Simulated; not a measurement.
**O_i (6-fold void) in Ga2O3 (R-3c), charge −1**

Aim: the structure, spin and electronic states of O_i (6-fold void) in Ga2O3 (R-3c) with charge −1. The model is a cell of 80 host atoms with 1 O put in.

Method: plane-wave PAW DFT, PBEsol; relaxation and single points of a defect supercell at fixed charge in a uniform background.

**1. The starting structure**

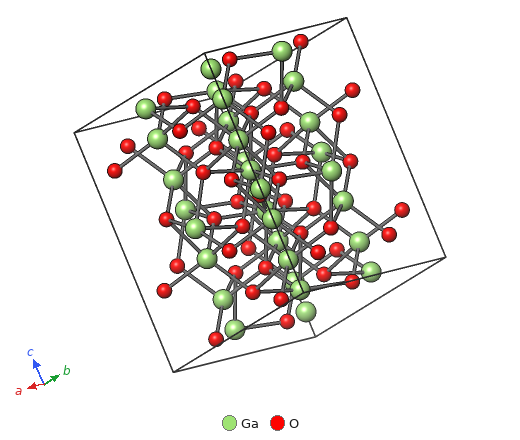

The starting structure, seen slightly off an axis (gallium green, oxygen red). Bonds to atoms that aren't drawn are left out.

The cell holds 81 atoms: 32 Ga and 49 O. Cell: a = 10.665 Å, b = 10.665 Å, c = 10.665 Å, α = 55.9°, β = 55.9°, γ = 55.9°. It derives from Ga2O3 (space group R-3c). Nearest the centre at fractional (0.011, 0.009, 0.480): O81 at 0.00 Å, Ga61 at 1.95 Å, Ga13 at 1.95 Å, O49 at 1.95 Å, O6 at 1.95 Å, O55 at 2.08 Å, O28 at 2.08 Å, O80 at 2.21 Å. The cell carries charge −1.

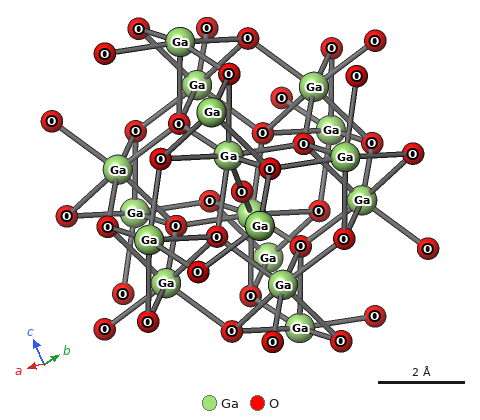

The atoms within 5 Å of the centre.

The host's dielectric constants go in as inputs: (4.48, 4.48, 4.34) for the electrons alone, (13.08, 13.08, 18.82) with the ions, from a response run on this crystal (DFPT, PBEsol) at that run's own cell.

The cell's shortest repeat is 10.0 Å.

The run is spin-polarised, with the moment locked to 1 μB.

**2. Geometry, PBEsol**

Each atom starts 0.05 Å or so off its site in a random direction. Forces are taken at one point at (¼, ¼, ¼). The cell holds 1 electron more than the neutral one, with a uniform background that keeps it neutral on the whole. The electron count is odd, so at least one spin is unpaired; this run locks the moment at 1 μB.

Contents of qm1_M1.relax/input.yaml:

```yaml
crystal:
  lattice:
    - [5.00103267, 2.88734759, 8.96582704]
    - [-5.00103267, 2.88734759, 8.96582704]
    - [0.0, -5.77469509, 8.96582708]
  atoms:
    - { symbol: Ga, position: [0.42786234, 0.42786234, 0.42786234] }
    - { symbol: Ga, position: [0.32213766, 0.32213766, 0.32213766] }
    - { symbol: Ga, position: [0.07213766, 0.07213766, 0.07213766] }
    - { symbol: Ga, position: [0.17786234, 0.17786234, 0.17786234] }
    - { symbol: O, position: [0.375, 0.2236078, 0.0263922] }
    - { symbol: O, position: [0.2236078, 0.0263922, 0.375] }
    - { symbol: O, position: [0.0263922, 0.375, 0.2236078] }
    - { symbol: O, position: [0.125, 0.2763922, 0.4736078] }
    - { symbol: O, position: [0.4736078, 0.125, 0.2763922] }
    - { symbol: O, position: [0.2763922, 0.4736078, 0.125] }
    - { symbol: Ga, position: [0.42786234, 0.42786234, 0.92786234] }
    - { symbol: Ga, position: [0.32213766, 0.32213766, 0.82213766] }
    - { symbol: Ga, position: [0.07213766, 0.07213766, 0.57213766] }
    - { symbol: Ga, position: [0.17786234, 0.17786234, 0.67786234] }
    - { symbol: O, position: [0.375, 0.2236078, 0.5263922] }
    - { symbol: O, position: [0.2236078, 0.0263922, 0.875] }
    - { symbol: O, position: [0.0263922, 0.375, 0.7236078] }
    - { symbol: O, position: [0.125, 0.2763922, 0.9736078] }
    - { symbol: O, position: [0.4736078, 0.125, 0.7763922] }
    - { symbol: O, position: [0.2763922, 0.4736078, 0.625] }
    - { symbol: Ga, position: [0.42786234, 0.92786234, 0.42786234] }
    - { symbol: Ga, position: [0.32213766, 0.82213766, 0.32213766] }
    - { symbol: Ga, position: [0.07213766, 0.57213766, 0.07213766] }
    - { symbol: Ga, position: [0.17786234, 0.67786234, 0.17786234] }
    - { symbol: O, position: [0.375, 0.7236078, 0.0263922] }
    - { symbol: O, position: [0.2236078, 0.5263922, 0.375] }
    - { symbol: O, position: [0.0263922, 0.875, 0.2236078] }
    - { symbol: O, position: [0.125, 0.7763922, 0.4736078] }
    - { symbol: O, position: [0.4736078, 0.625, 0.2763922] }
    - { symbol: O, position: [0.2763922, 0.9736078, 0.125] }
    - { symbol: Ga, position: [0.42786234, 0.92786234, 0.92786234] }
    - { symbol: Ga, position: [0.32213766, 0.82213766, 0.82213766] }
    - { symbol: Ga, position: [0.07213766, 0.57213766, 0.57213766] }
    - { symbol: Ga, position: [0.17786234, 0.67786234, 0.67786234] }
    - { symbol: O, position: [0.375, 0.7236078, 0.5263922] }
    - { symbol: O, position: [0.2236078, 0.5263922, 0.875] }
    - { symbol: O, position: [0.0263922, 0.875, 0.7236078] }
    - { symbol: O, position: [0.125, 0.7763922, 0.9736078] }
    - { symbol: O, position: [0.4736078, 0.625, 0.7763922] }
    - { symbol: O, position: [0.2763922, 0.9736078, 0.625] }
    - { symbol: Ga, position: [0.92786234, 0.42786234, 0.42786234] }
    - { symbol: Ga, position: [0.82213766, 0.32213766, 0.32213766] }
    - { symbol: Ga, position: [0.57213766, 0.07213766, 0.07213766] }
    - { symbol: Ga, position: [0.67786234, 0.17786234, 0.17786234] }
    - { symbol: O, position: [0.875, 0.2236078, 0.0263922] }
    - { symbol: O, position: [0.7236078, 0.0263922, 0.375] }
    - { symbol: O, position: [0.5263922, 0.375, 0.2236078] }
    - { symbol: O, position: [0.625, 0.2763922, 0.4736078] }
    - { symbol: O, position: [0.9736078, 0.125, 0.2763922] }
    - { symbol: O, position: [0.7763922, 0.4736078, 0.125] }
    - { symbol: Ga, position: [0.92786234, 0.42786234, 0.92786234] }
    - { symbol: Ga, position: [0.82213766, 0.32213766, 0.82213766] }
    - { symbol: Ga, position: [0.57213766, 0.07213766, 0.57213766] }
    - { symbol: Ga, position: [0.67786234, 0.17786234, 0.67786234] }
    - { symbol: O, position: [0.875, 0.2236078, 0.5263922] }
    - { symbol: O, position: [0.7236078, 0.0263922, 0.875] }
    - { symbol: O, position: [0.5263922, 0.375, 0.7236078] }
    - { symbol: O, position: [0.625, 0.2763922, 0.9736078] }
    - { symbol: O, position: [0.9736078, 0.125, 0.7763922] }
    - { symbol: O, position: [0.7763922, 0.4736078, 0.625] }
    - { symbol: Ga, position: [0.92786234, 0.92786234, 0.42786234] }
    - { symbol: Ga, position: [0.82213766, 0.82213766, 0.32213766] }
    - { symbol: Ga, position: [0.57213766, 0.57213766, 0.07213766] }
    - { symbol: Ga, position: [0.67786234, 0.67786234, 0.17786234] }
    - { symbol: O, position: [0.875, 0.7236078, 0.0263922] }
    - { symbol: O, position: [0.7236078, 0.5263922, 0.375] }
    - { symbol: O, position: [0.5263922, 0.875, 0.2236078] }
    - { symbol: O, position: [0.625, 0.7763922, 0.4736078] }
    - { symbol: O, position: [0.9736078, 0.625, 0.2763922] }
    - { symbol: O, position: [0.7763922, 0.9736078, 0.125] }
    - { symbol: Ga, position: [0.92786234, 0.92786234, 0.92786234] }
    - { symbol: Ga, position: [0.82213766, 0.82213766, 0.82213766] }
    - { symbol: Ga, position: [0.57213766, 0.57213766, 0.57213766] }
    - { symbol: Ga, position: [0.67786234, 0.67786234, 0.67786234] }
    - { symbol: O, position: [0.875, 0.7236078, 0.5263922] }
    - { symbol: O, position: [0.7236078, 0.5263922, 0.875] }
    - { symbol: O, position: [0.5263922, 0.875, 0.7236078] }
    - { symbol: O, position: [0.625, 0.7763922, 0.9736078] }
    - { symbol: O, position: [0.9736078, 0.625, 0.7763922] }
    - { symbol: O, position: [0.7763922, 0.9736078, 0.625] }
    - { symbol: O, position: [0.011448, 0.008816, 0.479736] }
  host:
    repeats: [2, 2, 2]
    atoms:
      - { symbol: Ga, position: [0.85572467, 0.85572467, 0.85572467] }
      - { symbol: Ga, position: [0.64427533, 0.64427533, 0.64427533] }
      # ... 8 more atoms of the perfect host
total_charge: -1
basis:
  ecutwfc: 420
  xc_grid: 2
hamiltonian:
  xc: pbesol
  pseudopotentials: { kind: paw, paw: { folder: soft_1 }, xc_functional: pbe }
kpoints:
  mp_grid: { grid: [1, 1, 1], shift: [0.25, 0.25, 0.25] }
magnetization:
  spin_polarized: true
  initial_magnetization: 1
  spin_locking: { lock_magnetization: hard }
scf:
  occupations: { method: fixed }
  max_iter: 60
output:
  forces: true
  charged_corrections:
    epsilon: [4.48, 4.48, 4.34]
    static_epsilon: [13.08, 13.08, 18.82]
    defect_position: [0.011448, 0.008816, 0.479736]
relax:
  f_tol: 0.02
  max_steps: 80
  random_displacement: { amplitude: 0.05, seed: 8928 }
checkpoint:
  write: "../qm1_M1.relax.run"
  compress: false
  write_wavefunctions: true
  write_every: 100000
```

The run is started by

```bash
$ dft run input.yaml --threads 4 --pin off --max-ram 15073MiB --backend cpu --events-out ev --progress --plain --runs-dir out
```

Numbers of over 12 decimals in the logs are rounded to 6 here.

The log of the run:

```text
[... repeated set-up lines and file paths are left out, and long positions are rounded to six places ...]
Engine: dft, aarch64-unknown-linux-gnu
Pseudopotentials: kind: paw
Pseudopotential: Ga, paw, valence charge 13, recommended cutoff 420 eV (normal), soft_1/Ga.paw
Pseudopotential: O, paw, valence charge 6, recommended cutoff 420 eV (normal), soft_1/O.paw
Functional definition: PBEsol
  exchange = pbesol_x
  correlation = pbesol_c
Crystal: 81 atoms, lattice volume = 776.784 Å³
Basis set: ecut = 420 eV, 15215 PW (Γ), exchange–correlation on 144×144×144 points (8 copies of the dense FFT grid, shifted against one another)
Bands: 437, of which v1, the nominal top of the filled ones, is band 356 counted from 1 (355 counted from 0)
Symmetry: 1 space group operations
k-points: 1
Non-local potential: Ga, projectors of the file, l = 0: 2, l = 1: 2, l = 2: 3, l = 3: 1
Non-local potential: O, projectors of the file, l = 0: 2, l = 1: 2, l = 2: 1
PAW form: soft (Blöchl's): semilocal exchange-correlation on the pseudo side does not see the compensation charge
PAW frozen core: Ga, regenerated for the run's functional, and the local potential with it (the file was generated under x = pbe(κ = 0.804, μ = 0.219515), c = pbe(β = 0.066725))
PAW frozen core: O, regenerated for the run's functional, and the local potential with it (the file was generated under x = pbe(κ = 0.804, μ = 0.219515), c = pbe(β = 0.066725))
PAW one-centre angular grid: Ga, 590 points (default); XC on 64 Gauss nodes
PAW one-centre angular grid: O, 110 points (default); XC on 64 Gauss nodes
Initial density: superposition of atomic densities (chi_scale 0.1, normalization cell, long waves kept (reshape's long-wave potential 0.30 eV rms))
Starting moments: Σ|m| = 1 μB on 81 of 81 sites
Initial wavefunctions: pseudopotential atomic-orbital guess
Functional: x = pbesol(κ = 0.804, μ = 0.123457), c = pbesol(β = 0.046)
SCF iter   1: F=—  HF=-147288.012134 eV  |F-HF|=—  |Δ(HF+E_count)|=         —  Δρ=6.34e-2 (↑5.75e-2 ↓6.34e-2)  dr2=6.31e1  dr2_m=6.95e-1  M=1.000 μB ∫|m|=1.053 μB  β_m=0.30  ethr=3.10e-3  ⟨swp⟩=4.0  Hψ=2354  notcnv=0  defer=152
preconditioner: auto → Resta (q_TF=auto, 2.688 Å⁻¹)  ε∞=4.5  [insulator: Δε(μ)=0.220 eV  Ē_g=18.885 eV  n_scr=276 (ndim 8)  ℏωp=35.5 eV  f_vac=0.000  ε∞_Penn≈4.5]
spin=Collinear: Resta preconditioning applied to the charge; magnetization (m = ρ↑ − ρ↓) channel mixes plain (no charge-response kernel on spin).
SCF iter   2: F=—  HF=-147279.894954 eV  |F-HF|=—  |Δ(HF+E_count)|=    8.12e0  Δρ=4.33e-2 (↑4.33e-2 ↓4.24e-2)  dr2=2.64e1  dr2_m=3.53e-1  M=1.000 μB ∫|m|=1.058 μB  β_m=0.43  ethr=3.10e-3  ⟨swp⟩=2.5  Hψ=1618  notcnv=0  defer=159
SCF iter   3: F=—  HF=-147275.837584 eV  |F-HF|=—  |Δ(HF+E_count)|=    4.06e0  Δρ=3.09e-2 (↑2.61e-2 ↓3.09e-2)  dr2=2.27e1  dr2_m=2.10e-1  M=1.000 μB ∫|m|=1.076 μB  β_m=0.51  ethr=3.10e-3  ⟨swp⟩=3.0  Hψ=1572  notcnv=0  defer=159
SCF iter   4: F=—  HF=-147272.259984 eV  |F-HF|=—  |Δ(HF+E_count)|=    3.58e0  Δρ=1.04e-2 (↑1.04e-2 ↓9.72e-3)  dr2=3.59e0  dr2_m=7.15e-3  M=1.000 μB ∫|m|=1.090 μB  β_m=0.51  ethr=3.10e-3  ⟨swp⟩=2.0  Hψ=1264  notcnv=0  defer=159
SCF iter   5: F=—  HF=-147271.922892 eV  |F-HF|=—  |Δ(HF+E_count)|=   3.37e-1  Δρ=6.65e-3 (↑6.65e-3 ↓3.61e-3)  dr2=9.17e-1  dr2_m=3.41e-2  M=1.000 μB ∫|m|=1.345 μB  β_m=0.75  ethr=5.04e-4  ⟨swp⟩=2.0  Hψ=959  notcnv=0  defer=159
SCF iter   6: F=—  HF=-147272.245190 eV  |F-HF|=—  |Δ(HF+E_count)|=   3.22e-1  Δρ=1.42e-2 (↑2.89e-3 ↓1.42e-2)  dr2=1.52e0  dr2_m=4.76e-1  M=1.000 μB ∫|m|=2.767 μB  β_m=0.88  ethr=1.29e-4  ⟨swp⟩=2.5  Hψ=1343  notcnv=0  defer=159
SCF iter   7: F=—  HF=-147272.415211 eV  |F-HF|=—  |Δ(HF+E_count)|=   1.70e-1  Δρ=8.46e-3 (↑2.26e-3 ↓8.46e-3)  dr2=1.21e0  dr2_m=7.15e-2  M=1.000 μB ∫|m|=2.904 μB  β_m=0.94  ethr=1.29e-4  ⟨swp⟩=2.5  Hψ=1618  notcnv=0  defer=159
SCF iter   8: F=—  HF=-147272.339827 eV  |F-HF|=—  |Δ(HF+E_count)|=   7.54e-2  Δρ=4.46e-3 (↑3.84e-3 ↓4.46e-3)  dr2=7.15e-1  dr2_m=1.01e-3  M=1.000 μB ∫|m|=2.959 μB  β_m=0.70  ethr=1.29e-4  ⟨swp⟩=2.0  Hψ=1389  notcnv=0  defer=159
SCF iter   9: F=—  HF=-147272.287271 eV  |F-HF|=—  |Δ(HF+E_count)|=   5.26e-2  Δρ=3.89e-3 (↑2.75e-3 ↓3.89e-3)  dr2=4.80e-1  dr2_m=2.50e-3  M=1.000 μB ∫|m|=2.947 μB  β_m=0.64  ethr=1.01e-4  ⟨swp⟩=2.0  Hψ=844  notcnv=0  defer=159
SCF iter  10: F=—  HF=-147272.235663 eV  |F-HF|=—  |Δ(HF+E_count)|=   5.16e-2  Δρ=2.88e-3 (↑1.71e-3 ↓2.88e-3)  dr2=1.99e-1  dr2_m=3.25e-3  M=1.000 μB ∫|m|=2.886 μB  β_m=0.82  ethr=6.75e-5  ⟨swp⟩=2.0  Hψ=845  notcnv=0  defer=159
SCF iter  11: F=—  HF=-147272.272588 eV  |F-HF|=—  |Δ(HF+E_count)|=   3.69e-2  Δρ=1.56e-2 (↑7.02e-4 ↓1.56e-2)  dr2=2.41e0  dr2_m=4.55e-1  M=1.000 μB ∫|m|=1.474 μB  β_m=0.34  ethr=2.80e-5  ⟨swp⟩=2.5  Hψ=1504  notcnv=0  defer=159  recentre
SCF iter  12: F=—  HF=-147272.303397 eV  |F-HF|=—  |Δ(HF+E_count)|=   3.08e-2  Δρ=1.73e-2 (↑4.20e-4 ↓1.73e-2)  dr2=3.00e0  dr2_m=5.45e-1  M=1.000 μB ∫|m|=1.401 μB  β_m=0.11  ethr=2.80e-5  ⟨swp⟩=2.0  Hψ=1195  notcnv=0  defer=159
SCF iter  13: F=—  HF=-147272.232510 eV  |F-HF|=—  |Δ(HF+E_count)|=   7.09e-2  Δρ=8.46e-3 (↑6.62e-4 ↓8.46e-3)  dr2=5.99e-1  dr2_m=1.35e-1  M=1.000 μB ∫|m|=1.989 μB  β_m=0.26  ethr=2.80e-5  ⟨swp⟩=2.5  Hψ=1085  notcnv=0  defer=159
[...]
relax step  15: F+E_penalty+E_count = -147277.24589786 eV  Δ(F+E_penalty+E_count) = -2.724e-2 eV  max|allowed force component| = 9.208e-1 eV/Å  Δτ_max = 0.1971 Å  (7 SCF iters, dr2 threshold 1.00e-4 eV, accepted)
relax step  16: F+E_penalty+E_count = -147277.37927195 eV  Δ(F+E_penalty+E_count) = -1.334e-1 eV  max|allowed force component| = 2.953e-1 eV/Å  Δτ_max = 0.1964 Å  (7 SCF iters, dr2 threshold 1.00e-4 eV, accepted)
relax step  17: F+E_penalty+E_count = -147277.33446289 eV  Δ(F+E_penalty+E_count) = +4.481e-2 eV  max|allowed force component| = 6.010e-1 eV/Å  Δτ_max = 0.1200 Å  (8 SCF iters, dr2 threshold 8.97e-6 eV, rejected (line search))
relax step  18: F+E_penalty+E_count = -147277.40115199 eV  Δ(F+E_penalty+E_count) = -2.188e-2 eV  max|allowed force component| = 6.475e-2 eV/Å  Δτ_max = 0.0583 Å  (9 SCF iters, accepted)
relax step  19: F+E_penalty+E_count = -147277.40451206 eV  Δ(F+E_penalty+E_count) = -3.360e-3 eV  max|allowed force component| = 8.749e-2 eV/Å  Δτ_max = 0.0504 Å  (8 SCF iters, accepted)
relax step  20: F+E_penalty+E_count = -147277.40564480 eV  Δ(F+E_penalty+E_count) = -1.133e-3 eV  max|allowed force component| = 1.566e-2 eV/Å  Δτ_max = 0.0064 Å  (6 SCF iters, dr2 threshold 4.78e-7 eV, accepted)
[...]
relax step  21: F+E_penalty+E_count = -147277.40564483 eV  Δ(F+E_penalty+E_count) = -3.041e-8 eV  max|allowed force component| = 1.564e-2 eV/Å  Δτ_max = 0.0000 Å  (2 SCF iters, accepted)
NSCF: frozen V_eff on 1 k-points
the band table was solved once a step of the walk had ended and its energy, with any forces and stress, was formed, with the checks that follow a solve (3287 applications of the Hamiltonian). They found nothing against the state; [...]
SCF converged after 2 iterations
Magnetization: 1.0000 μB (356.0000 up, 355.0000 down)
Absolute magnetization: 1.1472 μB (∫|ρ↑−ρ↓|, with the PAW one-centre terms)
Spin contamination: 0.0041 ħ² per cell (⟨S²⟩ above its minimum at these occupations)
Per-site moments (μB) at R_I (Å): [(-4.4128701101670875e-5, 0.795238), (-3.454954144532558e-6, 0.792883), (-0.00148232, 0.783489), [... 78 left out ...]
Free energy (F): -147277.405645 eV
Harris-Foulkes:  -147277.405645 eV  (|F-HF|=1.57e-9)
Internal energy: -147277.405645 eV  (E = F + TS)
E sigma→0 (E₀):  -147277.405645 eV
Fermi energy:    10.403447 (↑ 10.403447, ↓ 9.652021) eV
--- Per-component energies (eV) ---
  E_band       = 33.242698
  E_kinetic    = 11897.078770
  E_local      = -51108.519804  (includes V_loc(G=0)·N_el)
  E_nonlocal   = -152.556712
  E_hartree    = 30671.873819
  E_xc         = -5450.706103
  E_vxc        = -6221.694784  (∫ρ·V_xc dr)
  E_paw        = -70492.629441  (= ΣΔE_a)
  E_vpaw       = -15724.845191  (= ΣTr[D̂ρ^β])
  E_aug_tail   = 0.032260  (compensation charges beyond the density's cutoff)
  E_ewald      = -62671.322874
  E_core_change = 29.344439  (= ΣΔE_core)
  E_smearing   = -0.000000  (= −TS)
  E_closure    = 0.000000  (closes the sum)
  E_deformation_potential = -18.664027  (in the stress; not in F)
  Σ components = -147277.405645   (vs F -147277.405645, Δ=0.00e0)
--- Forces (eV/Å), atoms counted from 1 ---
  atom   1  Ga     0.00123792     0.00083560    -0.00056342
  atom   2  Ga     0.00166906     0.00085661     0.00224855
  [... 1 atom left out ...]
  atom   4  Ga     0.00614952     0.00801048     0.00270935
  [... 1 atom left out ...]
  atom   6  O     -0.01157567    -0.00194340    -0.01004908
  [... 6 atoms left out ...]
  atom  13  Ga    -0.00078307    -0.00104372     0.00182251
  [... 14 atoms left out ...]
  atom  28  O     -0.00274197     0.00163277     0.00012290
  [... 8 atoms left out ...]
  atom  37  O      0.00102059     0.00013149     0.00061504
  [... 11 atoms left out ...]
  atom  49  O     -0.01363948    -0.00980815    -0.00804018
  [... 5 atoms left out ...]
  atom  55  O      0.00477183     0.00181423    -0.00596793
  [... 5 atoms left out ...]
  atom  61  Ga     0.00396448    -0.00711492    -0.00148029
  [... 18 atoms left out ...]
  atom  80  O      0.00237429     0.00305089    -0.00048403
  atom  81  O     -0.00019102    -0.01563947     0.00649765
  max |Σ_I F_I| component: 1.12e-4 eV/Å
--- Charged-cell corrections in eV (Makov–Payne, q = -1.000 e, ε = [13.080, 13.080, 18.820]) ---
  F (periodic)     = -147277.405645  (uncorrected; the corrections below are reported, never added to it)
  E_corr1          = +0.153049  (monopole, q²α_M/2ε̄L, of the cell on which ε is isotropic)
  F Makov-Payne    = -147277.252595  (F + E_corr1; no measured alignment; for a localised charge, not one spread in a band: unchecked)
  no potential alignment in this run, which stands beside a crystal: run the host's input off dft write-host-input, and read the two finished runs by dft place-levels (neither reads a slab, a wire or a sheet, whose cell leaves a vacuum)
--- Band table (eV) ---
  k-point 0 ↑: bands = ["-9.9242", "-9.4748", "-9.2327", "-9.0196", [... 429 left out ...] "20.8174", "20.8796", "20.9291", "21.0458"]
  k-point 0 ↓: bands = ["-9.8482", "-9.3713", "-9.0730", "-9.0078", [... 429 left out ...] "20.8422", "20.8910", "20.9364", "21.0517"]
--- Relaxed structure (21 steps of the walk, 19 accepted, 0 SCFs on fresh bases) ---
  F+E_penalty+E_count = -147277.40564483 eV   max|allowed force component| = 1.564e-2 eV/Å
  atoms:
    - { symbol: Ga, position: [0.429975, 0.426115, 0.431158] }
    - { symbol: Ga, position: [0.325451, 0.321334, 0.322696] }
    [... 1 atom left out ...]
    - { symbol: Ga, position: [0.184815, 0.172840, 0.184861] }
    [... 1 atom left out ...]
    - { symbol: O, position: [0.247946, 0.020898, 0.378772] }
    [... 6 atoms left out ...]
    - { symbol: Ga, position: [0.071072, 0.072719, 0.568792] }
    [... 14 atoms left out ...]
    - { symbol: O, position: [0.129918, 0.769211, 0.475543] }
    [... 8 atoms left out ...]
    - { symbol: O, position: [0.028320, 0.874481, 0.722092] }
    [... 11 atoms left out ...]
    - { symbol: O, position: [0.888971, 0.156126, 0.239998] }
    [... 5 atoms left out ...]
    - { symbol: O, position: [0.865194, 0.234390, 0.547893] }
    [... 5 atoms left out ...]
    - { symbol: Ga, position: [0.931267, 0.932837, 0.425467] }
    [... 18 atoms left out ...]
    - { symbol: O, position: [0.773959, 0.973006, 0.627258] }
    - { symbol: O, position: [0.013039, 0.091932, 0.364124] }
```

It took 16 min on 4 threads of Arm Neoverse V2, shared host; peak memory 3.9 GiB.

(Part 1 of 2 ends here.)

[Logs are printed without paths, hosts, clocks, repeated set-up lines and the standing remarks that a program may print on its own settings, such as how far it seeks lower states.]

[Hosts, paths, dates, database ids (printed as entryN), source tags and the programs' standing remarks are cut or masked in the printed files.]

[A defect's name tells the site on which it was built; relaxed atoms can leave that site.]

[For some hosts the program warned that the k-mesh of the response run may be too coarse for force constants and the static dielectric constant; such warnings are not shown here.]
